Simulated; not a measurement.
## Molecular dynamics, with input and output: CH$_{6}$ClGeN (part 1 of 2)

CH$_{6}$ClGeN, computed with RKS PBE/def2-SVP.

The geometry comes from this level: PBE0-D4/def2-TZVP. Figures and captions count atoms from 1; the log counts them from 0 in places.

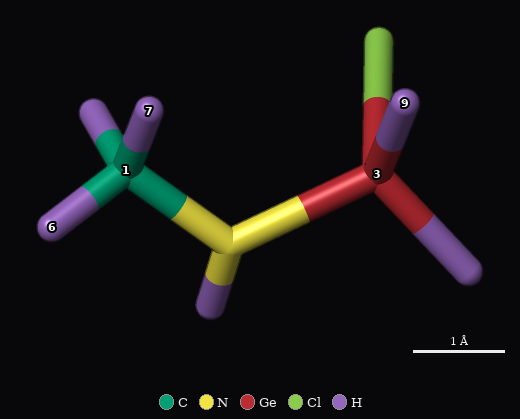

Figure 1. The starting structure (stick view, seen at a tilt; atoms are numbered from 1 in the order of the input). Sticks mark near contacts. Bond lengths as drawn: Cl–Ge 2.18 Å, C–H 1.09 to 1.10 Å, C–N 1.45 Å, Ge–H 1.53 Å, Ge–N 1.81 Å and H–N 1.01 Å.

Summary

| quantity | value |
| --- | --- |
| outcome | finished |
| mean temperature over the second half | 401 K |
| trajectory | 30 steps, 30 fs |
| ensemble | nvt_langevin |
| temperature in the input | 700 K |
| time step | 1 fs |
| potential energy (last step) | −71636.1442 eV |
| SCF solution under orbital rotations (last step) | stable |
| largest force (length of the vector) (last step) | 3.246 eV/Å |
| dipole moment (last step) | 2.07 D |
| hardware | 4 threads of Intel Xeon @ 2.80GHz, 23 GiB of memory available, shared host |
| wall time | 26 s (CPU time 94 s) |
| peak memory | 0.18 GiB |

Notes

So short a trajectory is not equilibrated. The logged temperature at the start can lie below the typed one, since it is counted over all degrees of freedom. The temperature stays far from the 700 K of the thermostat over the second half: the run isn't equilibrated.

Input file
```yaml
crystal:
  periodic: [false, false, false]
  atoms:
    - {symbol: C, position_ang: [0.084227, 1.012581, -0.987781]}
    - {symbol: N, position_ang: [-0.629369, 0.428835, 0.133963]}
    - {symbol: Ge, position_ang: [0.141295, -0.897817, 1.100689]}
    - {symbol: Cl, position_ang: [0.548320, -2.662856, -0.111205]}
    - {symbol: H, position_ang: [0.139675, 0.360744, -1.868438]}
    - {symbol: H, position_ang: [-0.388938, 1.952107, -1.285324]}
    - {symbol: H, position_ang: [1.107779, 1.249214, -0.686305]}
    - {symbol: H, position_ang: [-1.603454, 0.263722, -0.076265]}
    - {symbol: H, position_ang: [1.511656, -0.416800, 1.584876]}
    - {symbol: H, position_ang: [-0.828094, -1.340833, 2.198789]}
basis:
  gaussian: {orbitals: def2-SVP}
hamiltonian: {xc: {name: PBE}}
md: {timestep: 1 fs, n_steps: 30, ensemble: nvt_langevin, temperature: 700, initial_velocities: maxwell_boltzmann, friction: 0.01, seed: 325}
```

Launch command:
```bash
dft run in.yaml --threads 4 --pin off --events-out ev --progress --plain --max-ram 10444MiB
```

Log
```
Functional definition: PBE
  name "PBE"
  cite "Perdew, Burke & Ernzerhof, Phys. Rev. Lett. 77, 3865 (1996) doi:10.1103/PhysRevLett.77.3865"
  parent pbe
  parameter kappa = 0.804
  parameter beta = 0.06672455060314922
  exchange = pbe_x(kappa = kappa, mu = beta*pi^2/3)
  correlation = pbe_c(beta = beta)
1224 factors; their error is unknown
mean field evaluation 1: about -71627.7184 eV, gradient 6.5e1 eV
mean field evaluation 2: about -71578.2995 eV, gradient 1.4e2 eV
mean field evaluation 4: about -71636.4805 eV, gradient 1.1e1 eV
mean field evaluation 8: about -71636.7450 eV, gradient 2.3e-1 eV
mean field evaluation 16: about -71636.6719 eV, gradient 1.9e-4 eV
mean field -71636.67189259 eV, -2632.5991349726 hartree, gradient 1.3e-5 eV, S^2 0.000000; 0 other end points of the search recorded, 0 dependent functions left out
the calculation of the forces begins
reference -71636.67192699 eV, -2632.5991362365 hartree; 34, 34 occupied and 74, 74 virtual orbitals, 1224 factors
md step     0: t =     0.00 fs  T =   630.0 K  F+E_penalty+E_count = -71636.67189259 eV  E_kin = 0.814338 eV  (28 SCF iters)
these checks for a lower state are left out or cut short: starts, cluster_reference, orbital_swaps, neighbouring_geometries, increment
1224 factors; their error is unknown
mean field -71636.63619387 eV, -2632.5978230686 hartree, gradient 1.8e-5 eV, S^2 0.000000; 0 other end points of the search recorded, 0 dependent functions left out
the calculation of the forces begins
reference -71636.63622820 eV, -2632.5978243302 hartree; 34, 34 occupied and 74, 74 virtual orbitals, 1224 factors
md step     1: t =     1.00 fs  T =   629.8 K  F+E_penalty+E_count = -71636.63619387 eV  E_kin = 0.814114 eV  (29 SCF iters)
[... from here on the SCF iterations and repeated set-up lines of each step are left out, up to the last step ...]
md step     2: t =     2.00 fs  T =   525.8 K  F+E_penalty+E_count = -71636.47521193 eV  E_kin = 0.679632 eV  (29 SCF iters)
md step     3: t =     3.00 fs  T =   419.8 K  F+E_penalty+E_count = -71636.31528051 eV  E_kin = 0.542639 eV  (29 SCF iters)
md step     4: t =     4.00 fs  T =   412.7 K  F+E_penalty+E_count = -71636.25674961 eV  E_kin = 0.533451 eV  (29 SCF iters)
md step     5: t =     5.00 fs  T =   416.2 K  F+E_penalty+E_count = -71636.30558342 eV  E_kin = 0.538040 eV  (29 SCF iters)
md step     6: t =     6.00 fs  T =   433.4 K  F+E_penalty+E_count = -71636.39477824 eV  E_kin = 0.560223 eV  (29 SCF iters)
md step     7: t =     7.00 fs  T =   504.7 K  F+E_penalty+E_count = -71636.42998553 eV  E_kin = 0.652377 eV  (29 SCF iters)
md step     8: t =     8.00 fs  T =   447.4 K  F+E_penalty+E_count = -71636.37644214 eV  E_kin = 0.578249 eV  (29 SCF iters)
md step     9: t =     9.00 fs  T =   389.9 K  F+E_penalty+E_count = -71636.29323741 eV  E_kin = 0.503943 eV  (29 SCF iters)
md step    10: t =    10.00 fs  T =   413.2 K  F+E_penalty+E_count = -71636.28986689 eV  E_kin = 0.534043 eV  (29 SCF iters)
md step    11: t =    11.00 fs  T =   420.5 K  F+E_penalty+E_count = -71636.33322454 eV  E_kin = 0.543535 eV  (29 SCF iters)
md step    12: t =    12.00 fs  T =   370.9 K  F+E_penalty+E_count = -71636.31515845 eV  E_kin = 0.479422 eV  (29 SCF iters)
md step    13: t =    13.00 fs  T =   334.5 K  F+E_penalty+E_count = -71636.25620513 eV  E_kin = 0.432330 eV  (29 SCF iters)
md step    14: t =    14.00 fs  T =   282.6 K  F+E_penalty+E_count = -71636.21624488 eV  E_kin = 0.365313 eV  (29 SCF iters)
md step    15: t =    15.00 fs  T =   289.3 K  F+E_penalty+E_count = -71636.21545649 eV  E_kin = 0.373948 eV  (29 SCF iters)
md step    16: t =    16.00 fs  T =   323.3 K  F+E_penalty+E_count = -71636.22566704 eV  E_kin = 0.417917 eV  (30 SCF iters)
md step    17: t =    17.00 fs  T =   377.0 K  F+E_penalty+E_count = -71636.22899986 eV  E_kin = 0.487316 eV  (29 SCF iters)
md step    18: t =    18.00 fs  T =   361.1 K  F+E_penalty+E_count = -71636.21826296 eV  E_kin = 0.466819 eV  (29 SCF iters)
md step    19: t =    19.00 fs  T =   339.9 K  F+E_penalty+E_count = -71636.16205256 eV  E_kin = 0.439342 eV  (28 SCF iters)
md step    20: t =    20.00 fs  T =   296.7 K  F+E_penalty+E_count = -71636.09512784 eV  E_kin = 0.383474 eV  (29 SCF iters)
md step    21: t =    21.00 fs  T =   306.2 K  F+E_penalty+E_count = -71636.11584901 eV  E_kin = 0.395803 eV  (29 SCF iters)
md step    22: t =    22.00 fs  T =   405.1 K  F+E_penalty+E_count = -71636.21391615 eV  E_kin = 0.523681 eV  (28 SCF iters)
md step    23: t =    23.00 fs  T =   532.4 K  F+E_penalty+E_count = -71636.29715152 eV  E_kin = 0.688239 eV  (30 SCF iters)
md step    24: t =    24.00 fs  T =   502.5 K  F+E_penalty+E_count = -71636.29740104 eV  E_kin = 0.649576 eV  (29 SCF iters)
md step    25: t =    25.00 fs  T =   463.7 K  F+E_penalty+E_count = -71636.22778128 eV  E_kin = 0.599347 eV  (29 SCF iters)
md step    26: t =    26.00 fs  T =   424.4 K  F+E_penalty+E_count = -71636.15318239 eV  E_kin = 0.548606 eV  (29 SCF iters)
md step    27: t =    27.00 fs  T =   405.8 K  F+E_penalty+E_count = -71636.12878052 eV  E_kin = 0.524505 eV  (30 SCF iters)
md step    28: t =    28.00 fs  T =   440.1 K  F+E_penalty+E_count = -71636.15406331 eV  E_kin = 0.568891 eV  (30 SCF iters)
md step    29: t =    29.00 fs  T =   465.9 K  F+E_penalty+E_count = -71636.17556025 eV  E_kin = 0.602270 eV  (31 SCF iters)
these checks for a lower state are left out or cut short: starts, cluster_reference, orbital_swaps, neighbouring_geometries, increment
1224 factors; their error is unknown
mean field -71636.14415323 eV, -2632.5797409088 hartree, gradient 1.9e-5 eV, S^2 0.000000; 0 other end points of the search recorded, 0 dependent functions left out
the calculation of the forces begins
reference -71636.14418660 eV, -2632.5797421349 hartree; 34, 34 occupied and 74, 74 virtual orbitals, 1224 factors
1224 factors; their error is unknown
mean field evaluation 256: about -71636.1822 eV, gradient 3.5e0 eV
mean field -71636.14415323 eV, -2632.5797409088 hartree, gradient 2.2e-5 eV, S^2 0.000000; 1 other end points of the search recorded, 0 dependent functions left out
the calculation of the forces begins
reference -71636.14418660 eV, -2632.5797421349 hartree; 34, 34 occupied and 74, 74 virtual orbitals, 1224 factors
md step    30: t =    30.00 fs  T =   483.3 K  F+E_penalty+E_count = -71636.14415323 eV  E_kin = 0.624655 eV  (30 SCF iters)
```

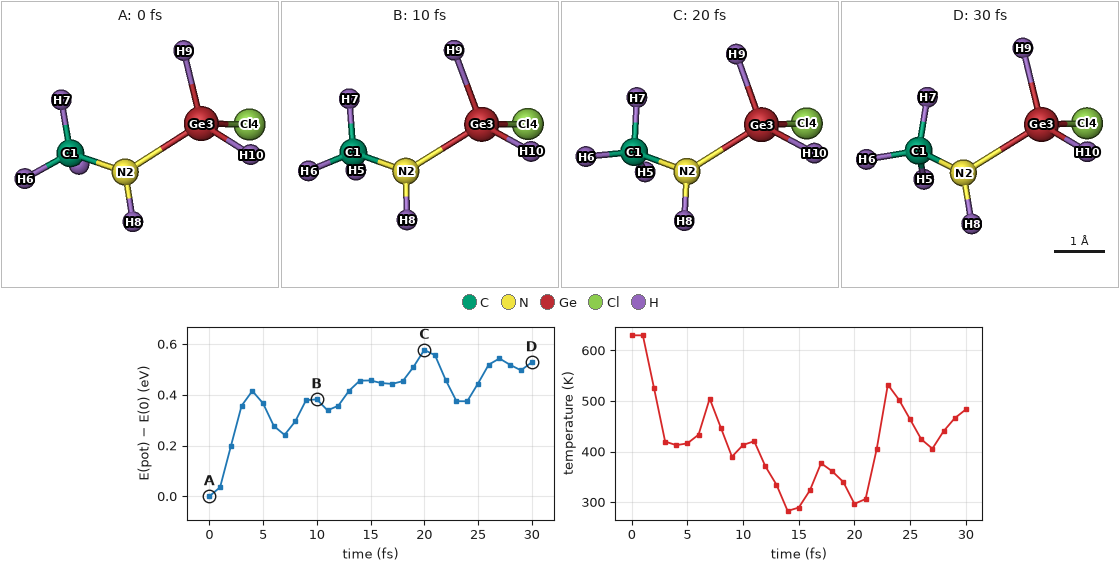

Figure 2. Frames of the molecular dynamics (ball-and-stick, seen at a tilt) above the curves, on which the letters mark them. The trajectory kept here has 31 frames over 30 fs. The temperature starts at 630 K, ranges from 283 to 630 K and averages 401 K over the second half. The potential energy ends 0.528 eV above its first value. After an unweighted best fit of the last frame on the first, the root-mean-square displacement is 0.23 Å, and H7 has moved furthest (0.41 Å).

```
Total energy: -71636.14418660 eV, -2632.5797421349 hartree
Atom 0 at     0.177037     0.921036    -0.809378 Å, force     0.142153    -0.572675    -2.573269 eV/Å
Atom 1 at    -0.676605     0.508900     0.213394 Å, force    -1.790124    -1.162135     2.446026 eV/Å
Atom 2 at     0.029705    -0.935976     1.123467 Å, force     1.313853     0.853990    -0.515557 eV/Å
Atom 3 at     0.548077    -2.589475    -0.176438 Å, force    -0.272132    -0.824463    -0.582376 eV/Å
Atom 4 at    -0.069658     0.420544    -1.787646 Å, force     0.535338    -0.354834     0.091477 eV/Å
Atom 5 at     0.109231     1.944286    -1.139245 Å, force    -0.046817     1.547003     0.362758 eV/Å
Atom 6 at     1.221583     0.685132    -0.529434 Å, force     0.123512     0.164453    -0.235896 eV/Å
Atom 7 at    -1.728064     0.439599     0.100775 Å, force     1.424099     0.374568    -0.326510 eV/Å
Atom 8 at     1.565172    -0.644553     1.402106 Å, force    -0.780173     0.353406     0.434282 eV/Å
Atom 9 at    -0.940171    -1.343663     2.168502 Å, force    -0.649709    -0.379312     0.899064 eV/Å
Dipole moment:    -0.261954     0.326456     0.098396 e Å
```

Trajectory as extended XYZ (Å, eV, eV/Å), 21 of the 31 frames kept, from step=0 to step=30
```
10
Properties=species:S:1:pos:R:3:forces:R:3 step=0 time_fs=0.0 energy=-71636.67189 temperature=630.0
C     0.0842    1.0126   -0.9878   -0.2455  -0.1435   0.3102
N    -0.6294    0.4288    0.1340    0.3526   0.3015   0.1311
Ge    0.1413   -0.8978    1.1007    0.0489  -0.0786   0.2270
Cl    0.5483   -2.6629   -0.1112    0.0946  -0.4145  -0.2749
H     0.1397    0.3607   -1.8684    0.0667  -0.3142  -0.5088
H    -0.3889    1.9521   -1.2853   -0.2155   0.5107  -0.1963
H     1.1078    1.2492   -0.6863    0.5391   0.1386   0.1182
H    -1.6035    0.2637   -0.0763   -0.6679  -0.1109  -0.0985
H     1.5117   -0.4168    1.5849    0.2019   0.1287   0.0958
H    -0.8281   -1.3408    2.1988   -0.1750  -0.0178   0.1962
10
Properties=species:S:1:pos:R:3:forces:R:3 step=2 time_fs=2.0 energy=-71636.47521 temperature=525.8
C     0.0968    0.9969   -0.9666   -0.5510   1.7123  -1.2519
N    -0.6200    0.4376    0.1344   -1.4997  -0.5195   0.6429
Ge    0.1384   -0.9039    1.0964   -1.7397  -0.6078   0.6276
Cl    0.5509   -2.6508   -0.1110    0.1693  -0.5675  -0.3958
H     0.0979    0.3838   -1.9169    0.2058   0.0741   0.4030
H    -0.4365    1.9986   -1.2735    1.0611  -1.1582   0.4014
H     1.1640    1.2115   -0.6565   -0.6275  -0.0179  -0.3294
H    -1.6560    0.2974    0.0061    1.1118   0.2749  -0.1487
H     1.4198   -0.3996    1.5890    1.4897   0.4973   0.5530
H    -0.8643   -1.3907    2.2351    0.3802   0.3122  -0.5020
10
Properties=species:S:1:pos:R:3:forces:R:3 step=3 time_fs=3.0 energy=-71636.31528 temperature=419.8
C     0.1017    0.9910   -0.9552   -0.5374   2.0875  -1.9249
N    -0.6181    0.4411    0.1354   -1.9368  -0.7834   0.9477
Ge    0.1361   -0.9074    1.0940   -1.9925  -0.6298   0.9017
Cl    0.5518   -2.6445   -0.1106    0.2112  -0.6509  -0.4625
H     0.0810    0.3962   -1.9392    0.2646   0.2246   0.8434
H    -0.4464    2.0132   -1.2633    1.3630  -1.4710   0.5245
H     1.1883    1.1901   -0.6483   -1.0135  -0.0474  -0.4347
H    -1.6712    0.3159    0.0410    1.5173   0.3501  -0.2603
H     1.4011   -0.3809    1.5983    1.5630   0.4913   0.5851
H    -0.8795   -1.4134    2.2483    0.5611   0.4290  -0.7200
10
Properties=species:S:1:pos:R:3:forces:R:3 step=4 time_fs=4.0 energy=-71636.25675 temperature=412.7
C     0.1061    0.9865   -0.9451   -0.5813   2.1929  -2.3746
N    -0.6178    0.4440    0.1384   -1.8331  -0.9118   1.1647
Ge    0.1330   -0.9107    1.0918   -1.7628  -0.4318   1.2611
Cl    0.5520   -2.6372   -0.1098    0.2566  -0.7482  -0.5399
H     0.0659    0.4108   -1.9551    0.3065   0.2617   1.1285
H    -0.4431    2.0158   -1.2484    1.4637  -1.4882   0.5519
H     1.2023    1.1660   -0.6473   -1.1174  -0.0224  -0.4355
H    -1.6705    0.3395    0.0699    1.3908   0.3358  -0.3693
H     1.4006   -0.3560    1.6132    1.2208   0.3149   0.4461
H    -0.8885   -1.4309    2.2557    0.6563   0.4972  -0.8329
10
Properties=species:S:1:pos:R:3:forces:R:3 step=6 time_fs=6.0 energy=-71636.39478 temperature=433.4
C     0.1135    0.9824   -0.9328   -0.6900   1.5213  -2.1799
N    -0.6194    0.4450    0.1487   -0.4141  -0.8721   1.1946
Ge    0.1257   -0.9182    1.0887   -0.7212   0.3279   1.8577
Cl    0.5509   -2.6228   -0.1086    0.3440  -0.9781  -0.7097
H     0.0483    0.4478   -1.9533    0.2868  -0.0638   0.9680
H    -0.3926    1.9794   -1.2065    1.0098  -0.4890   0.3189
H     1.1988    1.1169   -0.6589   -0.5651   0.1133  -0.2203
H    -1.6392    0.3906    0.1120   -0.0199   0.2068  -0.4905
H     1.4310   -0.3038    1.6436    0.1884  -0.2165  -0.0012
H    -0.8848   -1.4379    2.2479    0.5814   0.4503  -0.7377
```
